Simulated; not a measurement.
**Run report: AsH3, geometry relaxation**

AsH3, computed with RKS PBE0-D4/def2-TZVP.

Figures and captions count atoms from 1; the log counts them from 0 in places.

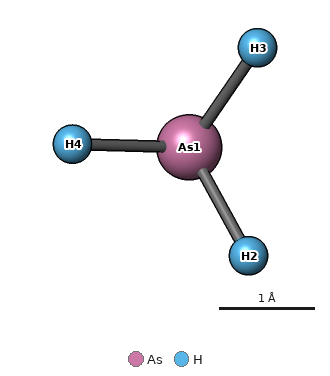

*The input geometry (ball-and-stick view, seen on its broad side; atoms are numbered from 1 in the order of the input).*

Bond lengths as drawn: As–H 1.52 Å.

Key numbers:

- outcome: converged
- total energy: −60882.3711 eV
- mean-field energy: −60882.3440 eV
- dispersion energy: −0.0271 eV
- SCF solution under orbital rotations: stable
- largest force (length of the vector) at the end: 0.003 eV/Å
- dipole moment: 0.34 D
- hardware: 4 threads of Arm Neoverse V2, 23 GiB of memory available, shared host
- wall time: 1.2 s (CPU time 4.1 s)
- peak memory: 0.44 GiB

The input:
```yaml
crystal:
  periodic: [false, false, false]
  atoms:
    - {symbol: As, position_ang: [0.380188, -0.162536, 1.806408]}
    - {symbol: H, position_ang: [-0.531881, 1.039788, 1.989415]}
    - {symbol: H, position_ang: [-0.779696, -1.137595, 1.930374]}
    - {symbol: H, position_ang: [0.686696, -0.237474, 3.296734]}
basis:
  gaussian: {orbitals: def2-TZVP}
hamiltonian: {xc: pbe0, dispersion: d4}
relax: {f_tol: 0.005, max_steps: 200}
```

Run as:
```bash
dft run in.yaml --threads 4 --pin off --events-out ev --progress --plain --max-ram 9574MiB
```

Output:
```
Functional definition: PBE0
  name "PBE0"
  cite "Adamo & Barone, J. Chem. Phys. 110, 6158 (1999) doi:10.1063/1.478522"
  cite "Perdew, Burke & Ernzerhof, Phys. Rev. Lett. 77, 3865 (1996) doi:10.1103/PhysRevLett.77.3865"
  parent pbe
  parameter a = 0.25
  parameter kappa = 0.804
  parameter beta = 0.06672455060314922
  exchange = (1 - a)*pbe_x(kappa = kappa, mu = beta*pi^2/3) + a*exact_x
  correlation = pbe_c(beta = beta)
555 factors; their error is unknown
mean field evaluation 1: about -60881.9020 eV, gradient 1.1e1 eV
mean field evaluation 2: about -60882.0550 eV, gradient 5.9e0 eV
mean field evaluation 4: about -60882.0952 eV, gradient 3.2e-1 eV
mean field evaluation 8: about -60882.3437 eV, gradient 1.5e-2 eV
mean field -60882.34367195 eV, -2237.3848624093 hartree, gradient 5.4e-6 eV, S^2 0.000000; 0 other end points of the search recorded, 0 dependent functions left out
the calculation of the forces begins
reference -60882.34369346 eV, -2237.3848632000 hartree; 18, 18 occupied and 48, 48 virtual orbitals, 555 factors
relax step   1: F+E_penalty+E_count = -60882.37074587 eV  Δ(F+E_penalty+E_count) = +0.000e0 eV  max|allowed force component| = 6.896e-2 eV/Å  Δτ_max = 0.0000 Å  (22 SCF iters, accepted)
these checks for a lower state are left out or cut short: starts, cluster_reference, orbital_swaps, neighbouring_geometries, increment
555 factors; their error is unknown
mean field evaluation 16: about -60882.0956 eV, gradient 3.9e-4 eV
mean field -60882.34386700 eV, -2237.3848695775 hartree, gradient 7.8e-6 eV, S^2 0.000000; 0 other end points of the search recorded, 0 dependent functions left out
the calculation of the forces begins
reference -60882.34388853 eV, -2237.3848703685 hartree; 18, 18 occupied and 48, 48 virtual orbitals, 555 factors
relax step   2: F+E_penalty+E_count = -60882.37095289 eV  Δ(F+E_penalty+E_count) = -2.070e-4 eV  max|allowed force component| = 2.209e-2 eV/Å  Δτ_max = 0.0092 Å  (27 SCF iters, accepted)
these checks for a lower state are left out or cut short: starts, cluster_reference, orbital_swaps, neighbouring_geometries, increment
555 factors; their error is unknown
mean field -60882.34397146 eV, -2237.3848734161 hartree, gradient 7.8e-6 eV, S^2 0.000000; 0 other end points of the search recorded, 0 dependent functions left out
the calculation of the forces begins
reference -60882.34399298 eV, -2237.3848742071 hartree; 18, 18 occupied and 48, 48 virtual orbitals, 555 factors
relax step   3: F+E_penalty+E_count = -60882.37105279 eV  Δ(F+E_penalty+E_count) = -9.990e-5 eV  max|allowed force component| = 2.083e-3 eV/Å  Δτ_max = 0.0034 Å  (28 SCF iters, accepted)
555 factors; their error is unknown
mean field evaluation 32: about -60882.3440 eV, gradient 6.3e-5 eV
```

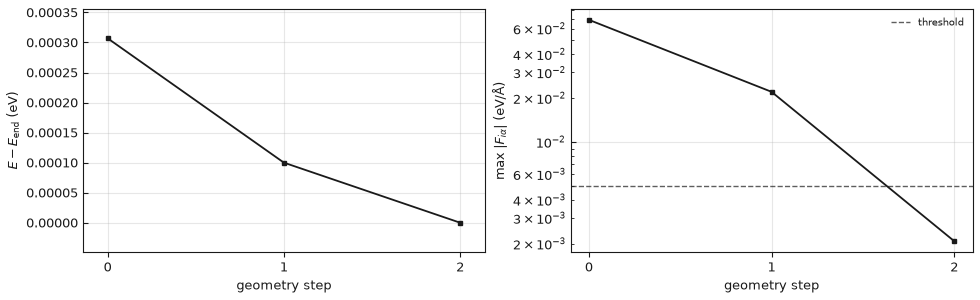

*Progress of the relaxation, step by step (the first geometry is step 0 here and step 1 in the log).*

The energy falls by next to nothing (0.0 eV) in 2 geometry steps. Largest force component: 0.069 eV/Å at the start, 0.0021 eV/Å at the end. H4 moves most after the best rigid fit: 0.006 Å. By element the largest moves are H 0.006 Å, As 0.005 Å. (Atoms are counted from 1 in the order of the input.)

```
mean field -60882.34397146 eV, -2237.3848734161 hartree, gradient 7.8e-6 eV, S^2 0.000000; 1 other end points of the search recorded, 0 dependent functions left out
the calculation of the forces begins
reference -60882.34399298 eV, -2237.3848742071 hartree; 18, 18 occupied and 48, 48 virtual orbitals, 555 factors
Total energy: -60882.37107432 eV, -2237.3858694278 hartree
Atom 0 at     0.383692    -0.162821     1.803307 Å, force     0.002083    -0.000420     0.001689 eV/Å
Atom 1 at    -0.531418     1.038061     1.992308 Å, force    -0.000993     0.000949    -0.000004 eV/Å
Atom 2 at    -0.778689    -1.136065     1.933558 Å, force    -0.001051    -0.000589    -0.000080 eV/Å
Atom 3 at     0.681722    -0.236992     3.293758 Å, force    -0.000039     0.000061    -0.001605 eV/Å
Dipole moment:    -0.049816     0.004301     0.050578 e Å
```

Trajectory as extended XYZ (Å, eV, eV/Å), 3 frames, from step=1 to step=3:
```
4
Properties=species:S:1:pos:R:3:forces:R:3 step=1 energy=-60882.37075
As    0.3802   -0.1625    1.8064    0.0690  -0.0090  -0.0118
H    -0.5319    1.0398    1.9894   -0.0187   0.0101   0.0211
H    -0.7797   -1.1376    1.9304   -0.0182  -0.0048   0.0214
H     0.6867   -0.2375    3.2967   -0.0321   0.0038  -0.0307
4
Properties=species:S:1:pos:R:3:forces:R:3 step=2 energy=-60882.37095
As    0.3851   -0.1629    1.8010   -0.0063  -0.0007   0.0221
H    -0.5308    1.0364    1.9940   -0.0042   0.0117  -0.0106
H    -0.7776   -1.1347    1.9355   -0.0066  -0.0097  -0.0120
H     0.6786   -0.2367    3.2923    0.0171  -0.0014   0.0005
4
Properties=species:S:1:pos:R:3:forces:R:3 step=3 energy=-60882.37105
As    0.3837   -0.1628    1.8033    0.0021  -0.0004   0.0017
H    -0.5314    1.0381    1.9923   -0.0010   0.0009   0.0000
H    -0.7787   -1.1361    1.9336   -0.0011  -0.0006  -0.0001
H     0.6817   -0.2370    3.2938    0.0000   0.0001  -0.0016
```
